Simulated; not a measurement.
# Ge (Fd-3m, 2 atoms in the cell): zone-centre modes against carrier density, part 2 of 2

Aim: how far do free carriers move the optical modes of Ge (Fd-3m, 2 atoms in the cell)?

DFT LDA, scalar-relativistic, plane waves, PAW; PAW set soft_1.

So far. Step 3 (Tight relaxation): The forces vanish by symmetry and the pressure is 0.009 GPa, within the tolerances set. The cell now holds 22.20 Å³/atom. Step 4 (Ground state of a member: no carriers): The forces vanish by symmetry. The relaxed cell has a = 5.621 Å (conventional setting).

## (5) Modes of this member: no carriers

Phonons follow from the second derivative of the energy, found here by linear response.

The zone-centre modes follow for no carriers.

Input file input.yaml:

```yaml
crystal:
  lattice:
    - [0.0, 2.8107112928, 2.8107112928]
    - [2.8107112928, 0.0, 2.8107112928]
    - [2.8107112928, 2.8107112928, 0.0]
  atoms:
    - { symbol: Ge, position: [0.5, 0.5, 0.5] }
    - { symbol: Ge, position: [0.75, 0.75, 0.75] }
kpoints:
  mp_grid: { grid: [30, 30, 30] }
hamiltonian:
  xc: lda
  pseudopotentials: { kind: paw, paw: { folder: soft_1 }, xc_functional: pbe }
scf:
  occupations: { method: fermi_dirac, width: 0.03 }
output:
  eigenvalues: true
phonons:
  method: dfpt
```

Run with:

```sh
$ dft run input.yaml --threads 8 --pin off --max-ram 16384MiB --backend cpu --events-out ev --progress --plain --runs-dir out
```

Numbers of over 12 decimals in the logs are rounded to 6 here.

Log:

```text
zone centre: on kpoints.mp_grid the ground state, and the responses unless they are solved on pairs of k-points, stand on 1992 of the mesh's 27000 k-points, reduced under 8 symmetry operations, with k and −k counted as one. Each operation leaves every solved displacement unchanged or reverses it
[...]
Crystal: 2 atoms, lattice volume = 44.410 Å³
Basis set: ecut = 420 eV, 893 PW (Γ), exchange–correlation on 64×64×64 points (8 copies of the dense FFT grid, shifted against one another)
Bands: 18, of which v1, the nominal top of the filled ones, is band 14 counted from 1 (13 counted from 0)
Symmetry: 48 space group operations
k-points: 1992 of 27000 (irreducible under 8 space group operations, time reversal used)
[...]
SCF iter   1: F=—  HF=-8431.592167 eV  |F-HF|=—  |Δ(HF+E_count)|=         —  Δρ=3.54e-2  dr2=5.09e-1  ethr=3.10e-3  ⟨swp⟩=6.0  Hψ=167779  notcnv=0
[...]
SCF iter   8: F=-8431.455109 eV  HF=-8431.455109 eV  |F-HF|=3.64e-12  |Δ(HF+E_count)|=   4.12e-9  Δρ=1.16e-7  dr2=3.33e-12  ethr=1.00e-12  ⟨swp⟩=4.2  Hψ=191795  notcnv=0
SCF 1 converged in 8 iterations: F = -8431.455109 eV  dr2 = 3.33e-12
[...]
DFPT response loops at Γ: preconditioner auto → Kerker (q_TF=auto, 2.526 Å⁻¹) (partly filled bands, converged f_vac=0.055); β = 1.00, the filter's whole step (`scf.mixing.beta` (0.50) is not read by the response loops under this deck's `scf.mixing.preconditioner`; to damp them name `kerker` or `kerker_dos`, under which they read `scf.mixing.beta`, and type it under 1.00, their step now; both keys bind the ground state too); Broyden in place of MSR1
SCF converged after 8 iterations
Free energy (F): -8431.455109 eV
[...]
Internal energy: -8431.455069 eV  (E = F + TS)
E sigma→0 (E₀):  -8431.455089 eV
Entropy (-TS):   -0.000041 eV (-0.020 meV/atom)
Fermi energy:    8.538550 eV
[...]
--- Band table (eV; the first three rows and the last of 1992) ---
  k-point 0: bands = [... 10 lower, -4.4756, 8.4767, 8.4857, 8.4857, 8.4857, 11.0224, 11.0224, 11.0224]
  k-point 1: bands = [... 10 lower, -4.4617, 7.8855, 8.4557, 8.4557, 8.9851, 11.0621, 11.0621, 11.0746]
  k-point 2: bands = [... 10 lower, -4.4203, 7.2441, 8.3717, 8.3717, 9.3294, 11.1735, 11.1735, 11.2604]
  k-point 1991: bands = [... 10 lower, -0.4239, -0.4239, 4.4858, 4.4858, 12.5482, 12.5482, 13.4143, 13.4143]
--- Phonons (Γ-DFPT): 1 representative perturbation + reference, on 1992 of 27000 k-points (Σ response iterations 3) ---
  k mesh reduced under 8 symmetry operations, with k and −k counted as one. Each operation leaves every solved displacement unchanged or reverses it
  ASR residual: 7.884e-5 → 0.000e0 eV/Å²; symmetrization residual: 1.412e-12 eV/Å²
  ASR residual per site (eV/Å²): 7.88e-5 7.88e-5
  Γ frequencies (cm⁻¹): 0.00 0.00 0.00 292.82 292.82 292.82
  non-analytic LO–TO correction: not included (Born effective charges unavailable; polar crystals: no LO–TO splitting at Γ)
```

Wall time 65 s (8 threads of Intel Xeon at 2.70GHz, shared host); peak memory 4.5 GiB; 6.2 min of CPU time.

This step gave:

| Property | Result |
| --- | --- |
| sum-rule residual before enforcement | 7.88e-5 eV/Å² |
| point group | m-3m |
| highest optical mode at the zone centre (no LO-TO term) | 292.8 cm⁻¹ |
| lowest optical zone-centre mode | 292.8 cm⁻¹ |

Patterns of degenerate modes are one choice out of their space. Modes at Γ:

```csv
mode,frequency (cm⁻¹),symmetry
1,0.0,acoustic
2,0.0,acoustic
3,0.0,acoustic
4,292.8,T2g
5,292.8,T2g
6,292.8,T2g
```

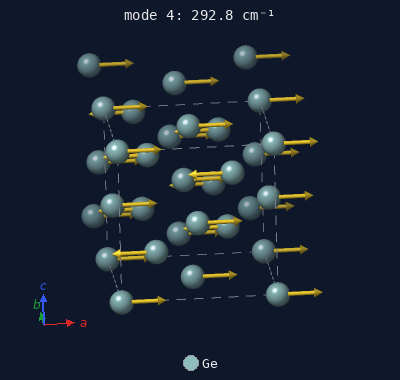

Displacement patterns of mode 4 at Γ; arrows are exaggerated. 1×2×1 conventional cells are drawn. Some periodic images of atoms are drawn too.

The optical mode lies at 292.8 cm⁻¹.

## (6) Ground state of a member: 15 × 10²⁰ electrons per cm³

The cell of the neutral crystal is kept with 15 × 10²⁰ electrons per cm³, balanced by a uniform background. The bands are sampled on 30×30×30 points with Fermi-Dirac filling of 0.03 eV.

Changes to input.yaml since step 5:

```diff
@@ -8,2 +8,3 @@
     - { symbol: Ge, position: [0.75, 0.75, 0.75] }
+total_charge: -0.066615
 kpoints:
@@ -16,4 +17,4 @@
 output:
+  forces: true
+  stress: true
   eigenvalues: true
-phonons:
-  method: dfpt
```

Log:

```text
[...]
Crystal: 2 atoms, lattice volume = 44.410 Å³
Basis set: ecut = 420 eV, 893 PW (Γ)
Bands: 19, of which v1, the nominal top of the filled ones, is band 14 counted from 1 (13 counted from 0)
Symmetry: 48 space group operations
[...]
k-points: 752 of 27000
[...]
k-point 0: bands = [... 10 lower, -4.4868, 8.4748, 8.4765, 8.4765, 8.4765, 11.0043, 11.0043, 11.0043, ... 1 higher]
  k-point 1: bands = [... 10 lower, -4.4730, 7.8795, 8.4464, 8.4464, 8.9794, 11.0442, 11.0442, 11.0566, ... 1 higher]
  k-point 2: bands = [... 10 lower, -4.4315, 7.2375, 8.3620, 8.3620, 9.3225, 11.1559, 11.1560, 11.2428, ... 1 higher]
  k-point 751: bands = [... 10 lower, -0.4310, -0.4310, 4.4650, 4.4650, 12.5276, 12.5276, 13.3894, 13.3894, ... 1 higher]
[key lines of the parts left out:]
SCF converged after 8 iterations
Free energy (F): -8430.857315 eV
Fermi energy:    9.118262 eV
P = ⅓ Tr σ = 0.1204 GPa (1.204 kbar)
```

Run time: 5.6 s. Hardware: 8 threads; peak memory 0.79 GiB.

The forces vanish by symmetry.

## (7) Modes of this member: 15 × 10²⁰ electrons per cm³

The zone-centre modes follow for 15 × 10²⁰ electrons per cm³.

Changes to input.yaml since step 6:

```diff
@@ -17,4 +17,4 @@
 output:
-  forces: true
-  stress: true
   eigenvalues: true
+phonons:
+  method: dfpt
```

Log:

```text
[...]
Crystal: 2 atoms, lattice volume = 44.410 Å³
Basis set: ecut = 420 eV, 893 PW (Γ), exchange–correlation on 64×64×64 points (8 copies of the dense FFT grid, shifted against one another)
Bands: 19, of which v1, the nominal top of the filled ones, is band 14 counted from 1 (13 counted from 0)
Symmetry: 48 space group operations
k-points: 1992 of 27000 (irreducible under 8 space group operations, time reversal used)
[...]
k-point 2: bands = [... 10 lower, -4.4315, 7.2375, 8.3620, 8.3620, 9.3225, 11.1559, 11.1559, 11.2428, ... 1 higher]
  k-point 1991: bands = [... 10 lower, -0.4310, -0.4310, 4.4650, 4.4650, 12.5276, 12.5276, 13.3894, 13.3894, ... 1 higher]
[...]
ASR residual: 2.082e-5 → 0.000e0 eV/Å²; symmetrization residual: 3.656e-12 eV/Å²
  ASR residual per site (eV/Å²): 2.08e-5 2.08e-5
  Γ frequencies (cm⁻¹): 0.00 0.00 0.00 284.37 284.37 284.37
[...]
[key lines of the parts left out:]
SCF converged after 10 iterations
Free energy (F): -8430.857316 eV
Fermi energy:    9.118273 eV
```

It took 64 s on 8 threads; peak memory 4.7 GiB; 6.1 min of CPU time.

This step gave:

```yaml
sum_rule_residual_before_enforcement: 2.08e-5 eV/Å²
highest_optical_mode_at_the_zone_centre_no_lo_to_term: 284.4 cm⁻¹
lowest_optical_zone_centre_mode: 284.4 cm⁻¹
```

Patterns of degenerate modes are one choice out of their space. Modes at Γ:

```csv
mode,frequency (cm⁻¹),symmetry
1,0.0,acoustic
2,0.0,acoustic
3,0.0,acoustic
4,284.4,T2g
5,284.4,T2g
6,284.4,T2g
```

The optical mode lies at 284.4 cm⁻¹.

Between step 5 and this run (carriers 15 × 10²⁰ cm⁻³) the value for the highest optical mode at the zone centre (no LO-TO term) moves from 293 cm⁻¹ to 284 cm⁻¹ (-3 %).

## (8) A check on a coarser mesh: 2 × 10²⁰ electrons per cm³

To see what the mesh is worth, the run for 2 × 10²⁰ electrons per cm³ is repeated on 24×24×24 points.

Changes to input.yaml since step 7:

```diff
@@ -8,5 +8,5 @@
     - { symbol: Ge, position: [0.75, 0.75, 0.75] }
-total_charge: -0.066615
+total_charge: -0.008882
 kpoints:
-  mp_grid: { grid: [30, 30, 30] }
+  mp_grid: { grid: [24, 24, 24] }
 hamiltonian:
```

Log:

```text
[...]
Crystal: 2 atoms, lattice volume = 44.410 Å³
Basis set: ecut = 420 eV, 893 PW (Γ), exchange–correlation on 64×64×64 points (8 copies of the dense FFT grid, shifted against one another)
Bands: 19, of which v1, the nominal top of the filled ones, is band 14 counted from 1 (13 counted from 0)
Symmetry: 48 space group operations
k-points: 1063 of 13824 (irreducible under 8 space group operations, time reversal used)
[...]
k-point 2: bands = [... 10 lower, -4.3899, 6.9151, 8.3138, 8.3138, 9.4269, 11.2485, 11.2485, 11.4140, ... 1 higher]
  k-point 1062: bands = [... 10 lower, -0.4226, -0.4226, 4.4761, 4.4761, 12.8029, 12.8029, 13.1453, 13.1453, ... 1 higher]
[...]
ASR residual: 1.384e-5 → 0.000e0 eV/Å²; symmetrization residual: 2.202e-12 eV/Å²
  ASR residual per site (eV/Å²): 1.38e-5 1.38e-5
  Γ frequencies (cm⁻¹): 0.00 0.00 0.00 291.35 291.35 291.35
[...]
[key lines of the parts left out:]
SCF converged after 10 iterations
Free energy (F): -8431.377545 eV
Fermi energy:    8.840557 eV
```

Wall time 35 s (8 threads); peak memory 2.6 GiB.

This step gave:

* sum-rule residual before enforcement: 1.38e-5 eV/Å²
* highest optical mode at the zone centre (no LO-TO term): 291.4 cm⁻¹
* lowest optical zone-centre mode: 291.4 cm⁻¹

The highest mode comes at 291.4 cm⁻¹, against 291.5 cm⁻¹ on 30×30×30 points.

## (9) A check on a coarser mesh: 10 × 10²⁰ electrons per cm³

To see what the mesh is worth, the run for 10 × 10²⁰ electrons per cm³ is repeated on 24×24×24 points.

Changes to input.yaml since step 8:

```diff
@@ -8,3 +8,3 @@
     - { symbol: Ge, position: [0.75, 0.75, 0.75] }
-total_charge: -0.008882
+total_charge: -0.04441
 kpoints:
```

Log:

```text
[...]
Crystal: 2 atoms, lattice volume = 44.410 Å³
Basis set: ecut = 420 eV, 893 PW (Γ), exchange–correlation on 64×64×64 points (8 copies of the dense FFT grid, shifted against one another)
Bands: 19, of which v1, the nominal top of the filled ones, is band 14 counted from 1 (13 counted from 0)
Symmetry: 48 space group operations
k-points: 1063 of 13824 (irreducible under 8 space group operations, time reversal used)
[...]
k-point 2: bands = [... 10 lower, -4.3954, 6.9120, 8.3091, 8.3091, 9.4232, 11.2396, 11.2396, 11.4053, ... 1 higher]
  k-point 1062: bands = [... 10 lower, -0.4258, -0.4258, 4.4653, 4.4653, 12.7948, 12.7948, 13.1299, 13.1299, ... 1 higher]
[...]
ASR residual: 8.176e-6 → 0.000e0 eV/Å²; symmetrization residual: 1.261e-12 eV/Å²
  ASR residual per site (eV/Å²): 8.18e-6 8.18e-6
  Γ frequencies (cm⁻¹): 0.00 0.00 0.00 289.50 289.50 289.50
[...]
[key lines of the parts left out:]
SCF converged after 10 iterations
Free energy (F): -8431.059441 eV
Fermi energy:    9.045780 eV
```

The job ended after 33 s (8 threads; peak memory 2.7 GiB; 3.1 min of CPU time).

This step gave:

- sum-rule residual before enforcement: 8.18e-6 eV/Å²
- highest optical mode at the zone centre (no LO-TO term): 289.5 cm⁻¹
- lowest optical zone-centre mode: 289.5 cm⁻¹

The highest mode comes at 289.5 cm⁻¹, against 288.0 cm⁻¹ on 30×30×30 points.

## (10) The series together

The members are set side by side, also those not shown above.

Electrons count positive and holes negative; without the LO-TO term; modes are tracked from the neutral crystal by their patterns, and those within 0.3 cm⁻¹ of each other stand once; the cell of the neutral crystal is kept and the atoms are relaxed where symmetry leaves them free; all runs use 30×30×30 k points and Fermi-Dirac smearing of 0.03 eV. Optical modes along the series:

```csv
carriers (10²⁰ cm⁻³),mode 4 T2g (cm⁻¹)
0,292.8
1,292.3
2,291.5
4,292
6,291.2
10,288
15,284.4
```

## (11) Results

```json
{"members": "7", "mode": "mode 4 T2g", "its frequency without carriers": "292.82 cm⁻¹", "its frequency at 15 × 10²⁰ cm⁻³": "284.37 cm⁻¹"}
```

**Reading.** At 15 × 10²⁰ electrons per cm³ the optical mode has moved by -8.45 cm⁻¹ from 292.82 cm⁻¹. At 2 and 10 × 10²⁰ cm⁻³ the coarser mesh moves the optical modes by up to 1.47 cm⁻¹, a measure of the error left by the mesh there. The response is adiabatic: the carriers follow the ions at once. Where they cannot, as for a zone-centre mode faster than their scattering, measured shifts differ, and line shapes are not given here. The background stands for dopants without their size, scattering or local bonds, and the cell is that of the neutral crystal, although carriers also change the volume at rest, which would shift the modes as well. With no gap at this level, the filling puts some electrons and holes into the neutral crystal too. These are harmonic frequencies of a static lattice, with warm electrons: anharmonic shifts, linewidths and thermal expansion are left out. The PAW files were made for PBE; the program adapts parts of them to the functional of the run, but their partial waves stay those of PBE, an approximation that was not tested in this session. Only the zone centre was solved, so an instability at another wavevector cannot show here.

[Logs are printed without paths, hosts, clocks, repeated set-up lines and the standing remarks that a program may print on its own settings, such as how far it seeks lower states.]

[Hosts, paths, dates, database ids (printed as entryN), source tags and the programs' standing remarks are cut or masked in the printed files.]
